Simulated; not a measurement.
# NbB2 (P6/mmm): from the cell to its phonons, part 3 of 3

Aim: the vibrations of NbB2 (P6/mmm), their spectra, and whether the structure is stable.

DFT PBEsol, scalar-relativistic, plane waves, PAW.

So far. Step 3 (Relaxing to small forces for the phonons): The forces vanish by symmetry and the pressure is 0.002 GPa, within the tolerances set. The cell now holds 9.10 Å³/atom. Step 4 (Zone-centre response): Before it was imposed, the acoustic sum rule was missed by 3.0e-5 eV/Å². Small misses are needed for a sound result but don't prove that mesh and cutoff are converged. The lowest optical mode is real, 432 cm⁻¹. The relaxed cell has a = 3.096, c = 3.288 Å (conventional setting).

The database entry behind the starting cell differs from later determinations by our own check (an axis about 1.2 % long against later determinations), so it need not match the best structure at ambient conditions.

**5. Response at finite wavevector (continued)**

Interpolated from a 3×3×4 q mesh. The phonon branches at the labelled points (cm⁻¹):

```
    point  branch 1  branch 2  branch 3  branch 4  branch 5  branch 6  branch 7  branch 8  branch 9
        Γ         0         0         0       432       432       488       552       808       808
        M       190       207       252       476       520       522       706       759       761
        K       205       232       232       485       485       575       703       703       824
        Γ         0         0         0       432       432       488       552       808       808
        A       170       170       217       429       429       563       564       788       788
        L       163       194       241       490       518       589       716       720       774
        H       167       235       235       573       573       604       664       664       772
        A       170       170       217       429       429       563       564       788       788
jump to L       163       194       241       490       518       589       716       720       774
        M       190       207       252       476       520       522       706       759       761
jump to H       167       235       235       573       573       604       664       664       772
        K       205       232       232       485       485       575       703       703       824
```

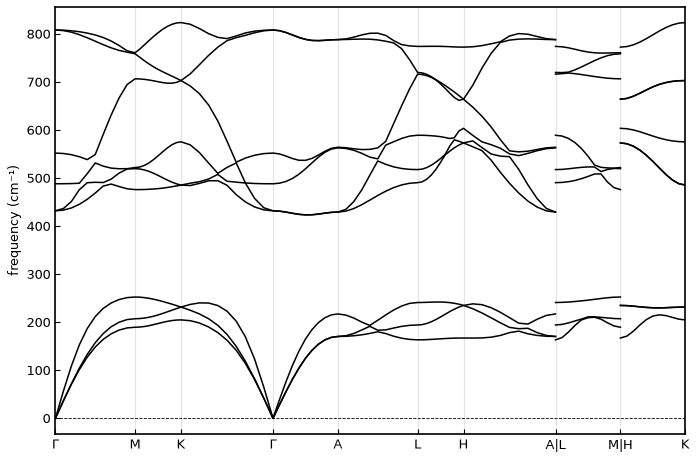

Phonon branches along the path.

The phonon density of states has structure finer than the step of the table below, so its rows give means over 50 cm⁻¹, whole bins alone (the curve runs from 5 to 825 cm⁻¹). Peaks (cm⁻¹: height): 205.0: 0.0467, 235.0: 0.0360, 525.0: 0.0401, 785.0: 0.0572.

Tetrahedra on a 24×24×20 mesh, mean over bins of 10 cm-1. Interpolated from a 3×3×4 q mesh. Table of phonon density of states by wavenumber; means over each step:

```
wavenumber (cm⁻¹)  phonon density of states (1/cm⁻¹/cell)
               50                                  3.6e-4
              100                                 0.00179
              150                                  0.0102
              200                                  0.0331
              250                                  0.0146
              300                                       0
              350                                       0
              400                                  2.0e-4
              450                                 0.00759
              500                                  0.0278
              550                                  0.0280
              600                                 0.00629
              650                                 0.00558
              700                                 0.00697
              750                                  0.0124
              800                                  0.0251
```

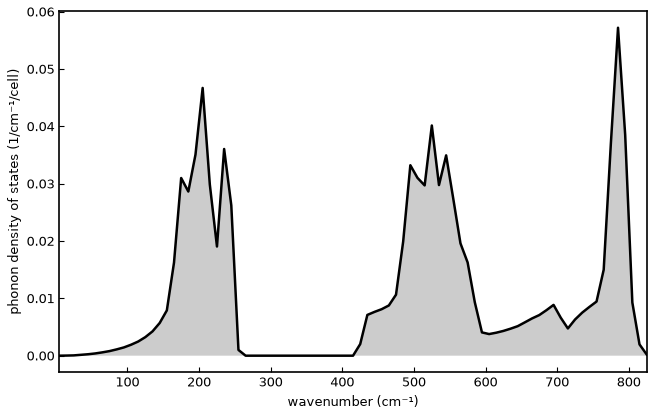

Phonon density of states against wavenumber.

The partial phonon density of states has structure finer than the step of the table below, so its rows give means over 50 cm⁻¹, whole bins alone (the curve runs from -10 to 858 cm⁻¹). Peaks (cm⁻¹: height): B 519.7: 0.0347, 787.3: 0.0502; Nb 203.0: 0.0406, 235.7: 0.0323.

Phonopy on the run's constants, 21x21x17 mesh, Gaussian sigma 6.2 cm-1. Interpolated from a 3×3×4 q mesh. Partial phonon density of states against wavenumber; means over each step; values in 1/cm⁻¹/cell:

```
wavenumber (cm⁻¹)        B       Nb
               50   6.8e-5   3.3e-4
              100   2.4e-4  0.00156
              150   5.7e-4  0.00972
              200   5.9e-4   0.0324
              250   2.6e-4   0.0143
              300        0        0
              350        0        0
              400   2.8e-4   2.3e-5
              450  0.00722   4.4e-4
              500   0.0270   7.9e-4
              550   0.0274   3.0e-4
              600  0.00643   3.6e-5
              650  0.00551   2.0e-5
              700  0.00703   2.8e-5
              750   0.0128   4.3e-5
              800   0.0246   3.9e-5
```

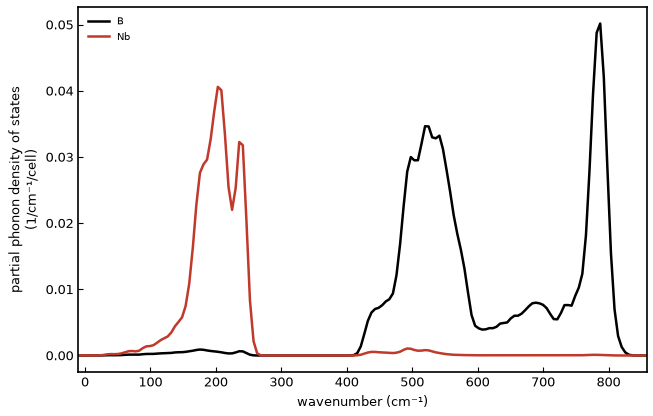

Partial phonon density of states, plotted against wavenumber.

Harmonic thermodynamic functions per atom, from the density of states. Interpolated from a 3×3×4 q mesh. Thermodynamic functions, by row:

```
T (K)  F_vib (meV/atom)  S (J/mol-atom/K)  C_V (J/mol-atom/K)
    0             89.08                 0                   0
   50             89.05             0.292               1.077
  100             88.47              2.17               4.747
  200             83.52             7.521                11.3
  300             72.81              13.1               16.17
  400             56.54             18.19               19.12
  500             35.31             22.66               20.89
  600              9.75             26.58               21.98
  700            -19.62             30.02                22.7
  800            -52.35             33.09               23.19
  900             -88.1             35.84               23.54
 1000            -126.6             38.34                23.8
```

Harmonic mean-square displacement, third of the trace. Interpolated from a 3×3×4 q mesh. Mean square displacements, by row:

```
T (K)  Nb1 U_eq (Å²)  B2 U_eq (Å²)  B3 U_eq (Å²)
    0        9.30e-4       0.00272       0.00272
  100        0.00111       0.00279       0.00279
  300        0.00232       0.00345       0.00345
  600        0.00443       0.00531       0.00531
```

Symmetry leaves 9 wavevectors to solve. The lowest mode among them, the acoustic zeros apart, lies at q = (0, 0, 0.25) and is real, 125 cm⁻¹.

**6. Summary of results**

* space group after relaxation (within 0.01 Å): P6/mmm
* volume per atom: 9.10 Å³
* electronic character: no gap on this mesh
* highest optical mode at the zone centre (no LO-TO term): 808 cm⁻¹
* lowest optical zone-centre mode: 432 cm⁻¹
* lowest mode on the q mesh (acoustic modes at Γ apart): 125 cm⁻¹
* highest frequency on the path or at a solved wavevector: 824 cm⁻¹
* zero-point energy per atom: 89.1 meV
* heat capacity at 300 K: 16.2 J/(mol atoms K)
* vibrational entropy at 300 K: 13.1 J/(mol atoms K)
* Debye temperature (second moment): 981 K
* imaginary modes on the 3×3×4 q mesh: none

What this shows: The structure is a minimum as far as tested: no mode is imaginary at the 9 irreducible wavevectors of the 3×3×4 mesh, and the softest away from the acoustic zeros lies at 125 cm⁻¹. The optical modes at Γ span 432 to 808 cm⁻¹. The highest mode in this list at Γ, 808.1 cm⁻¹, is mostly motion of B (100 % of the kinetic energy). On the path and the mesh, the widest gap between branches runs from 252 to 423 cm⁻¹. With no gap, or one that is small against the smearing, the frequencies hang on the k mesh and the smearing, most of all near Kohn anomalies. The phonon runs are without spin polarisation, although the cell has an odd electron count. These are harmonic frequencies at zero temperature: anharmonic shifts, linewidths and thermal expansion are left out.

Measured cost of this study's runs, whether or not they are used above (PBEsol, NbB2, 3 atoms, cutoff 420 eV), all on 4 threads of Arm Neoverse V2, shared host:

| run | k-mesh | q-mesh | runs | wall time |
| --- | --- | --- | --- | --- |
| SCF | 6×6×6 | – | 1 | 0.35 s |
| cell relaxation | 18×18×16 | – | 2 | 6.2 to 7 s each |
| DFPT phonons | 18×18×16 | – | 1 | 27 s |
| DFPT phonons | 18×18×16 | 3×3×4 | 1 | 6.5 min |
| DFPT phonons | 18×18×16 | 2×2×2 | 1 | 98 s |
| DFPT phonons | 18×18×18 | 2×2×3 | 1 | 2.5 min |

[Logs are printed without paths, hosts, clocks, repeated set-up lines and the standing remarks that a program may print on its own settings, such as how far it seeks lower states.]

[Hosts, paths, dates, database ids (printed as entryN), source tags and the programs' standing remarks are cut or masked in the printed files.]
